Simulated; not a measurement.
**SmCu (Pm-3m): the cell at rest**

Task: relax SmCu (Pm-3m) tightly.

Calculated with an electronic-structure code; DFT LDA, scalar-relativistic, plane waves, PAW.

In doubt: a part-filled 4f shell, where there is one, can sit in one of many states (steps 2, 3, 4, 6), so energies may not be the lowest and differences between runs may mislead; warnings of the run leave room for a lower electronic state (step 3), so energies may not be the lowest and differences between runs may mislead.

### 1. The starting structure

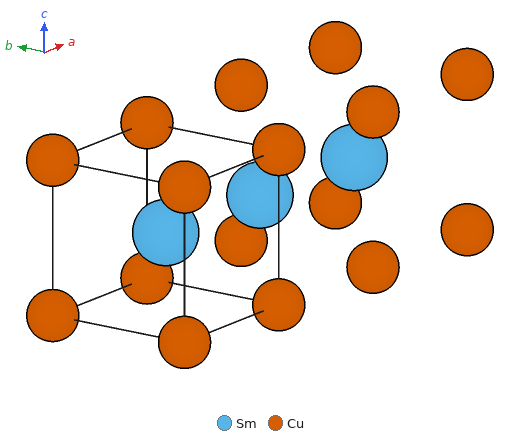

Start, viewed from a free direction; samarium blue, copper orange. 3×1×1 cells are drawn. Some periodic images of atoms are drawn too.

### 2. A magnetic order at the starting cell, 2 atoms

Phonons depend on the magnetic state, so simple orders are compared first, at the starting cell. This run starts ferromagnetic.

Input file input.yaml:

```yaml
crystal:
  lattice:
    - [3.52157544, 0.0, 0.0]
    - [0.0, 3.52157544, 0.0]
    - [0.0, 0.0, 3.52157544]
  atoms:
    - { symbol: Sm, position: [0.5, 0.5, 0.5], spin: 5.0 }
    - { symbol: Cu, position: [0.0, 0.0, 0.0] }
kpoints:
  mp_grid: { grid: [8, 8, 8] }
hamiltonian:
  xc: lda
scf:
  occupations: { method: gaussian, width: 0.05 }
  max_iter: 100
output:
  forces: true
  stress: true
  eigenvalues: true
  populations: true
magnetization:
  spin_polarized: true
```

Command:

```bash
$ dft run input.yaml --threads 8 --pin off --max-ram 14336MiB --backend cpu --events-out ev --progress --plain --runs-dir out
```

Numbers of over 12 decimals in the logs are rounded to 6 here.

Output:

```text
[...]
k-point 2 ↑: bands = [... 14 lower, 12.9143, 13.1275, 13.1275, 13.1325, 13.1387, 13.1922, 13.1922, 13.6757, ... 3 higher]
  k-point 34 ↓: bands = [... 14 lower, 12.1012, 12.1012, 13.9466, 16.7887, 16.7887, 16.7887, 16.8392, 16.8392, ... 3 higher]
--- Löwdin populations: 2 sites ---
  site symbol       q [e]    m [muB]
     0     Sm     16.4084     6.0290
     1     Cu     18.5199    -0.0026
  spilling = 0.002050 (of n_electrons = 35.000000)
[key lines of the parts left out:]
SCF converged after 22 iterations
Magnetization: 6.0476 μB (20.5238 up, 14.4762 down)
Free energy (F): -14604.172775 eV
Fermi energy:    13.262846 eV
P = ⅓ Tr σ = -3.2806 GPa (-32.806 kbar)
```

Run time: 5.3 s. Hardware: 8 threads of Arm Neoverse N1, shared host; peak memory 0.43 GiB.

This step gave:

| Quantity | Value |
| --- | --- |
| magnetization | 6.048 μB |
| absolute magnetization | 6.056 μB |
| site moments | 5.655, 0.08577 μB |
| pressure | -3.281 GPa |
| volume per atom | 21.84 Å³ |
| gap on the k-mesh | 0 eV |

The cell carries a net spin moment of 6.05 μB and an absolute one of 6.06 μB.

### 3. A magnetic order at the starting cell, 4 atoms

Phonons depend on the magnetic state, so simple orders are compared first, at the starting cell. This run starts antiferromagnetic, q = (0.5, 0.5, 0.5).

System of this step: SmCu (Pm-3m). Symmetry: Pm-3m, No. 221, cubic system. The conventional cell has a = 3.522 Å, b = 3.522 Å, c = 3.522 Å, α = 90.00°, β = 90.00°, γ = 90.00°. Nearest to Sm lie 8 Cu at 3.05 Å. Cu has 8 Sm at 3.05 Å nearest. Farther neighbours are not listed.

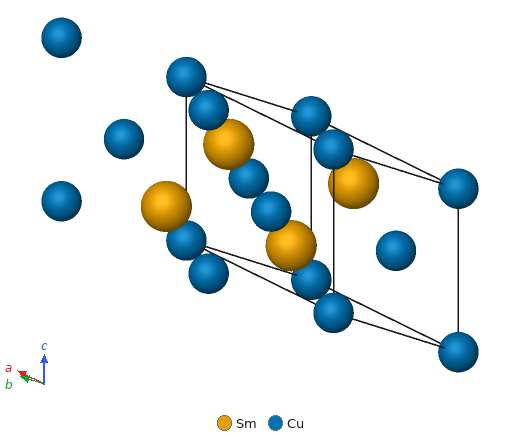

The cell of this step (samarium orange, copper blue). 1×2×1 cells are drawn. Some periodic images of atoms are drawn too.

input.yaml, the sections that differ from step 2:

```yaml
crystal:
  lattice:
    - [3.52157544, 3.52157544, 0.0]
    - [3.52157544, 0.0, 3.52157544]
    - [3.52157544, 0.0, -3.52157544]
  atoms:
    - { symbol: Sm, position: [0.5, 0.25, 0.75], spin: 5.0 }
    - { symbol: Sm, position: [0.5, 0.75, 0.25], spin: -5.0 }
    - { symbol: Cu, position: [0.0, 0.0, 0.0] }
    - { symbol: Cu, position: [0.0, 0.5, 0.5] }
# kpoints, hamiltonian, scf, output, magnetization: as in step 2
```

Output:

```text
Warning: where an SCF of this run starts from atoms to list the orders of its open shells, Sm (site 0, from 0) starts with 5.22 μB on its 4f shell, in the place of the 5.00 μB that the deck gives it: an open f shell starts with all that it can hold by Hund's first rule. To start from spheres of the given moment, type scf.initial_density.shell_occupations: []
[...]
k-point 28 ↓: bands = [... 31 lower, 13.0824, 13.1365, 13.1365, 13.1873, 13.1873, 13.3157, 15.0107, 15.2093, ... 10 higher]
--- Löwdin populations: 4 sites ---
  site symbol       q [e]    m [muB]
     0     Sm     16.4237     5.8064
     1     Sm     16.4237    -5.8063
     2     Cu     18.5019     0.0000
     3     Cu     18.5019     0.0000
  spilling = 0.002126 (of n_electrons = 70.000000)
[key lines of the parts left out:]
SCF converged after 24 iterations
Magnetization: 0.0000 μB (35.0000 up, 35.0000 down)
Free energy (F): -29208.280053 eV
Fermi energy:    13.223442 eV
P = ⅓ Tr σ = -3.5098 GPa (-35.098 kbar)
```

Run time: 20 s. Hardware: 8 threads; peak memory 0.64 GiB.

This step gave:

- absolute magnetization: 11.40 μB
- site moments: 5.561, -5.561, -3.35e-8, -3.35e-8 μB
- pressure: -3.510 GPa

The cell carries a net spin moment of 0.00 μB and an absolute one of 11.40 μB, so the moments cancel.

### 4. A magnetic order at the starting cell, 4 atoms (run 2)

Phonons depend on the magnetic state, so simple orders are compared first, at the starting cell. This run starts antiferromagnetic, q = (0, 0, 0.5).

input.yaml, the sections that differ from step 3:

```yaml
crystal:
  lattice:
    - [3.52157544, 0.0, 0.0]
    - [0.0, 3.52157544, 0.0]
    - [0.0, 0.0, 7.04315088]
  atoms:
    - { symbol: Sm, position: [0.5, 0.5, 0.25], spin: 5.0 }
    - { symbol: Sm, position: [0.5, 0.5, 0.75], spin: -5.0 }
    - { symbol: Cu, position: [0.0, 0.0, 0.0] }
    - { symbol: Cu, position: [0.0, 0.0, 0.5] }
kpoints:
  mp_grid: { grid: [8, 8, 4] }
# hamiltonian, scf, output, magnetization: as in step 3
```

Output:

```text
[...]
Crystal: 4 atoms, lattice volume = 87.346 Å³
Basis set: ecut = 420 eV, 1699 PW (Γ)
Bands: 49, of which v1, the nominal top of the filled ones, is band 35 counted from 1 (34 counted from 0)
Symmetry: 16 space group operations
[...]
k-points: 45 of 256
[...]
k-point 44 ↓: bands = [... 31 lower, 12.8755, 12.8839, 13.0296, 13.0296, 13.0655, 13.2500, 13.5919, 13.5919, ... 10 higher]
--- Löwdin populations: 4 sites ---
  site symbol       q [e]    m [muB]
     0     Sm     16.4168     5.9420
     1     Sm     16.4168    -5.9420
     2     Cu     18.5116     0.0000
     3     Cu     18.5116     0.0000
  spilling = 0.002046 (of n_electrons = 70.000000)
[key lines of the parts left out:]
SCF converged after 26 iterations
Magnetization: 0.0000 μB (35.0000 up, 35.0000 down)
Free energy (F): -29208.368239 eV
Fermi energy:    13.183775 eV
P = ⅓ Tr σ = -3.7275 GPa (-37.275 kbar)
```

Elapsed: 23 s, on 8 threads; peak memory 0.72 GiB.

The cell carries a net spin moment of 0.00 μB and an absolute one of 11.76 μB, so the moments cancel.

### 5. The orders compared

An antiferromagnetic start is carried into the relaxation if it ends more than 3 meV per atom below the ferromagnetic start.

Numbers from this step:

```yaml
start_carried_on: antiferromagnetic, q = (0, 0, 0.5)
```

Orders, by row:

```
                        starting order  atoms  energy from the first start (meV/atom)  largest moment (μB)  gap on mesh (eV)  net moment of the cell (μB)  order kept
                         ferromagnetic      2                                       0                 5.65                 0                         6.05         yes
antiferromagnetic, q = (0.5, 0.5, 0.5)      4                                    17.5                 5.56                 0                            0         yes
    antiferromagnetic, q = (0, 0, 0.5)      4                                    -6.4                 5.61                 0                            0         yes
```

The start carried on is the antiferromagnetic, q = (0, 0, 0.5) one.

### 6. A coarse first look

First a cheap look: the gap decides the mesh and the occupations, the pressure tells how far the cell has to move.

input.yaml: that of step 4 with these lines changed.

```diff
@@ -11,3 +11,3 @@
 kpoints:
-  mp_grid: { grid: [8, 8, 4] }
+  mp_grid: { grid: [6, 6, 4] }
 hamiltonian:
@@ -15,4 +15,4 @@
 scf:
-  occupations: { method: gaussian, width: 0.05 }
-  max_iter: 100
+  occupations: { method: gaussian, width: 0.1 }
+  lower_state_search: "off"
 output:
```

Output:

```text
[...]
band count auto-derived: 49, from the close of a first SCF at 48 (N_el = 70.0; filled up to band 35; 48 by the electrons, moments and atoms)
[...]
Crystal: 4 atoms, lattice volume = 87.346 Å³
Basis set: ecut = 420 eV, 1699 PW (Γ)
[...]
k-point 29 ↓: bands = [... 31 lower, 12.8740, 12.9308, 13.0604, 13.0604, 13.1057, 13.2690, 13.6029, 13.6029, ... 10 higher]
--- Löwdin populations: 4 sites ---
  site symbol       q [e]    m [muB]
     0     Sm     16.4230     5.9369
     1     Sm     16.4230    -5.9369
     2     Cu     18.5044     0.0000
     3     Cu     18.5044     0.0000
  spilling = 0.002074 (of n_electrons = 70.000000)
[key lines of the parts left out:]
SCF converged after 22 iterations (20 of them on 48 bands)
Magnetization: 0.0000 μB (35.0000 up, 35.0000 down)
Free energy (F): -29208.377634 eV
Fermi energy:    13.230595 eV
P = ⅓ Tr σ = -3.8539 GPa (-38.539 kbar)
```

Wall time 6.2 s (8 threads); peak memory 0.65 GiB.

This step gave:

```yaml
site_moments: 5.612, -5.612, 1.38e-16, -1.25e-16 μB
pressure: -3.854 GPa
```

The coarse mesh shows no gap and a pressure of -3.9 GPa.

(Continued in part 2 of 2.)

[Logs are printed without paths, hosts, clocks, repeated set-up lines and the standing remarks that a program may print on its own settings, such as how far it seeks lower states.]

[Hosts, paths, dates, database ids (printed as entryN), source tags and the programs' standing remarks are cut or masked in the printed files.]
